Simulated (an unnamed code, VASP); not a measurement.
# Cross-check of CaF2 between VASP and the unnamed code, part 3 of 3

One calculation is typed for both programs; each brings its own data sets and cutoff. How far apart do they land?

VASP 6.6.1 and the unnamed code.

So far. Step 4 (Comparison): The forces differ by 9.4 meV/Å r.m.s., which is 3.3 % of the r.m.s. force of 0.29 eV/Å (both taken over all components).

**6. VASP: single point, r2SCAN with rVV10**

Level of this step: r2SCAN with rVV10; plane waves and PAW (Ca_pv, F, I) (VASP).

The same cell, functional, mesh and smearing now go to VASP, with its own data sets and cutoff.

INCAR

```
SYSTEM = Ca4IF8
PREC = Normal
ENCUT = 400
EDIFF = 1E-05
NELM = 120
ISMEAR = 0
SIGMA = 0.05
LREAL = Auto
ALGO = Normal
METAGGA = R2SCAN
LUSE_VDW = .TRUE.
IVDW_NL = 2
BPARAM = 11.95
CPARAM = 0.0093
LASPH = .TRUE.
LORBIT = 11
LWAVE = .FALSE.
LCHARG = .FALSE.
NCORE = 4
IDIPOL = 3
LDIPOL = .TRUE.
DIPOL = 0.5 0.5 0.423
ISYM = 0
```

POSCAR

```
Ca4IF8
1.0
    7.7251415845      0.0000000000      0.0000000000
    0.0000000000      5.4625000000      0.0000000000
    0.0000000000      0.0000000000     25.6649561883
Ca F I
8 16 2
Direct
    0.2500000000      0.5000000000      0.2902790900
    0.7500000000      0.5000000000      0.2902790900
    0.5000000000      0.0000000000      0.3655289900
    0.0000000000      0.0000000000      0.3655289900
    0.7503650675      0.5014076944      0.4424857380
    0.2504982758      0.4942563428      0.4434021387
    0.0030276239      0.9922717215      0.5105035193
    0.4957677037      0.9910473468      0.5111516725
    0.5000000000      0.7500000000      0.2902790900
    0.0000000000      0.7500000000      0.2902790900
    0.5000000000      0.2500000000      0.2902790900
    0.0000000000      0.2500000000      0.2902790900
    0.7500000000      0.2500000000      0.3655289900
    0.2500000000      0.2500000000      0.3655289900
    0.7500000000      0.7500000000      0.3655289900
    0.2500000000      0.7500000000      0.3655289900
    0.0017267587      0.7452386775      0.4393426530
    0.4988791876      0.7452510464      0.4397629688
    0.9971675546      0.2480071738      0.4408876890
    0.5038473454      0.2471506352      0.4412733794
    0.2494422925      0.2310644289      0.5150038855
    0.7533786406      0.2451728235      0.5184950723
    0.2494080624      0.7547007554      0.5154239232
    0.7510679554      0.7639104069      0.5138073204
    0.5897592749      0.0681861427      0.7147557117
    0.6869423976      0.2049066518      0.6178038073
```

KPOINTS

```
Automatic mesh
0
Gamma
2 3 1
0 0 0
```

The projector-augmented-wave data sets are Ca_pv, F and I (PBE family, release 64).

Run with:

```console
> mpirun -np 4 vasp_std
```

Numbers of over 12 decimals in the logs are rounded to 6 here.

What it wrote:

```text
[banner, memory and clock lines left out]
running    4 mpi-ranks, on    1 nodes
[...]
|                                                                             |
|               ----> ADVICE to this user running VASP <----                  |
|                                                                             |
|     You have switched on vdW-DFT.                                           |
|     This routine was written and supplied by Jiri Klimes. We recommend      |
|     that you carefully read and cite the following publications:            |
|       J. Klimes, D.R. Bowler, A. Michelides                                 |
|          J. Phys.: Cond Matt. 22 022201 (2010)                              |
|       J. Klimes, D.R. Bowler, A. Michelides                                 |
|          Phys. Rev. B. 83, 195131 (2011)                                    |
|     and references therein.                                                 |
|                                                                             |

[...]
DAV:  17    -0.245854316830E+03   -0.96720E-03   -0.21614E-03  1392   0.298E-01    0.514E-02
Total rVV10 correction in eV:      6.9161911   202.9260870
DAV:  18    -0.245855278668E+03   -0.96184E-03   -0.49538E-04  1336   0.128E-01    0.361E-02
Total rVV10 correction in eV:      6.9162618   202.9247085
DAV:  19    -0.245856164384E+03   -0.88572E-03   -0.45500E-04  1200   0.117E-01    0.194E-02
Total rVV10 correction in eV:      6.9162287   202.9239569
DAV:  20    -0.245856971739E+03   -0.80736E-03   -0.24364E-04  1272   0.915E-02    0.164E-02
Total rVV10 correction in eV:      6.9161437   202.9234676
DAV:  21    -0.245857314442E+03   -0.34270E-03   -0.92702E-05  1216   0.470E-02    0.182E-02
Total rVV10 correction in eV:      6.9162495   202.9230338
DAV:  22    -0.245857528121E+03   -0.21368E-03   -0.28533E-05   776   0.319E-02    0.137E-02
Total rVV10 correction in eV:      6.9162668   202.9227022
DAV:  23    -0.245857727569E+03   -0.19945E-03   -0.40147E-05   848   0.346E-02    0.756E-03
Total rVV10 correction in eV:      6.9162553   202.9226203
DAV:  24    -0.245857735590E+03   -0.80213E-05   -0.18615E-05   776   0.255E-02
Total rVV10 correction in eV:      6.9161900   202.9225640
Total rVV10 correction in eV:      6.9162568   202.9225616
   1 F= -.24585774E+03 E0= -.24585774E+03  d E =-.146386E-16
```

Parts of OUTCAR (step 6):

```text
  Total      -30.5859935    -21.0075875    -21.2986619      0.0635764      0.3669539      0.0305359
  in kB      -45.2475167    -31.0776620    -31.5082641      0.0940521      0.5428547      0.0451733
  external PRESSURE =     -35.9444809 kB  Pullay stress =       0.0000000 kB

 POSITION                                       TOTAL-FORCE (eV/Angst)
 -----------------------------------------------------------------------------------
      1.93129      2.73125      7.45000        -0.001542      0.028378      1.425325
      5.79386      2.73125      7.45000         0.002456      0.003208      1.400620
      3.86257      0.00000      9.38129        -0.010408     -0.036040     -0.600185
      0.00000      0.00000      9.38129         0.017895     -0.031881     -0.640365
      5.79668      2.73894     11.35638        -0.004280     -0.004540      0.024617
      1.93513      2.69988     11.37990        -0.005194     -0.004704      0.004949
      0.02339      5.42028     13.10205        -0.010492      0.000876     -0.017270
      3.82988      5.41360     13.11869         0.013549     -0.003286     -0.019824
      3.86257      4.09688      7.45000         0.005199     -0.587614     -0.351880
      0.00000      4.09688      7.45000        -0.013194     -0.588834     -0.344360
      3.86257      1.36563      7.45000        -0.003914      0.591711     -0.347085
      0.00000      1.36563      7.45000        -0.003217      0.593019     -0.352228
      5.79386      1.36563      9.38129        -0.002586      0.151597     -0.047967
      1.93129      1.36563      9.38129         0.013848      0.127405      0.050090
[...]
-----------------------------------------------------------------------------------
    total drift:                               -0.010306     -0.004234     -0.012238

  FREE ENERGIE OF THE ION-ELECTRON SYSTEM (eV)
  ---------------------------------------------------
  free  energy   TOTEN  =      -245.8577355903 eV

  energy  without entropy=     -245.8577355903  energy(sigma->0) =     -245.85773559

[... 1 part as in an earlier step ...]

[... 2 further parts left out ...]
[key lines of the parts left out:]
E-fermi :  -2.8121
```

**7. Side by side**

What differs besides the data sets and the points named for the pairs above, as far as they apply: VASP keeps PBE cores, the unnamed code makes them for the functional; the data sets hold 226 valence electrons in the unnamed code (default PAW (the set named soft_2) files) and 190 in VASP; the cutoff is 500 eV in the unnamed code and 400 eV in VASP (PREC = Normal, projectors in real space). Total energies have different zeros and are not compared.

Compared:

```csv
quantity,unnamed code,VASP,difference
gap on the k mesh (eV),2.460,2.446,+0.014
```

Forces on 10 of the 26 atoms, picked by the larger force of the two programs (eV/Å; atoms numbered as in POSCAR):

| atom | unnamed code x, y, z | VASP x, y, z |
| --- | --- | --- |
| Ca1 | -0.002, 0.026, 1.465 | -0.002, 0.028, 1.425 |
| Ca2 | 0.002, 0.001, 1.440 | 0.002, 0.003, 1.401 |
| Ca3 | -0.012, -0.037, -0.603 | -0.010, -0.036, -0.600 |
| Ca4 | 0.018, -0.033, -0.640 | 0.018, -0.032, -0.640 |
| F9 | 0.010, -0.608, -0.300 | 0.005, -0.588, -0.352 |
| F10 | -0.009, -0.609, -0.302 | -0.013, -0.589, -0.344 |
| F11 | 0.000, 0.607, -0.293 | -0.004, 0.592, -0.347 |
| F12 | 0.000, 0.609, -0.295 | -0.003, 0.593, -0.352 |
| F13 | -0.003, 0.160, -0.038 | -0.003, 0.152, -0.048 |
| F16 | 0.014, -0.154, -0.050 | 0.016, -0.147, -0.052 |

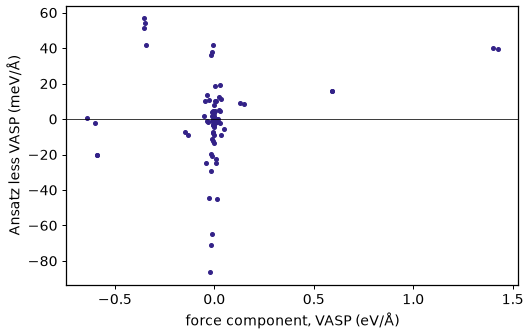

Difference of the force components against their size.

The forces differ by 24 meV/Å r.m.s., which is 8.3 % of the r.m.s. force of 0.29 eV/Å (both taken over all components).

**8. Further runs**

The difference is large enough to ask for its cause, so further runs change the set-up of one program at a time, as the table lists.

| run | r.m.s. force difference (% of the r.m.s. force) |
| --- | --- |
| as above | 8.3 |
| cores kept as stored, as VASP does | 8.4 |
| norm-conserving potentials (cutoff 1143 eV) | 11 |

Wall times of the further runs, in the table's order: the unnamed code 94 s and the unnamed code 6.2 min, on 8 threads of Arm Neoverse N1, shared host.

**9. Outcome**

* r.m.s. force difference (single point, RPBE): 3.3 % of the r.m.s. force
* r.m.s. force difference (single point, r2SCAN with rVV10): 8.3 % of the r.m.s. force

In words: The r.m.s. force difference is 8.3 % of the r.m.s. force (single point, r2SCAN with rVV10), beyond the 3 % picked in this series as the mark of a large difference. For single point, r2SCAN with rVV10: no further run halves the r.m.s. force difference; only the unnamed code's side was varied. 1 further run on this material is not shown. How closely two codes agree says nothing of how well the functional describes the real material.

[Lines on the potential files, build, host, timing and source positions are cut from VASP's logs without a mark.]

[Logs are printed without paths, hosts, clocks, repeated set-up lines and the standing remarks that a program may print on its own settings, such as how far it seeks lower states.]

[Hosts, paths, dates, database ids (printed as entryN), source tags and the programs' standing remarks are cut or masked in the printed files.]
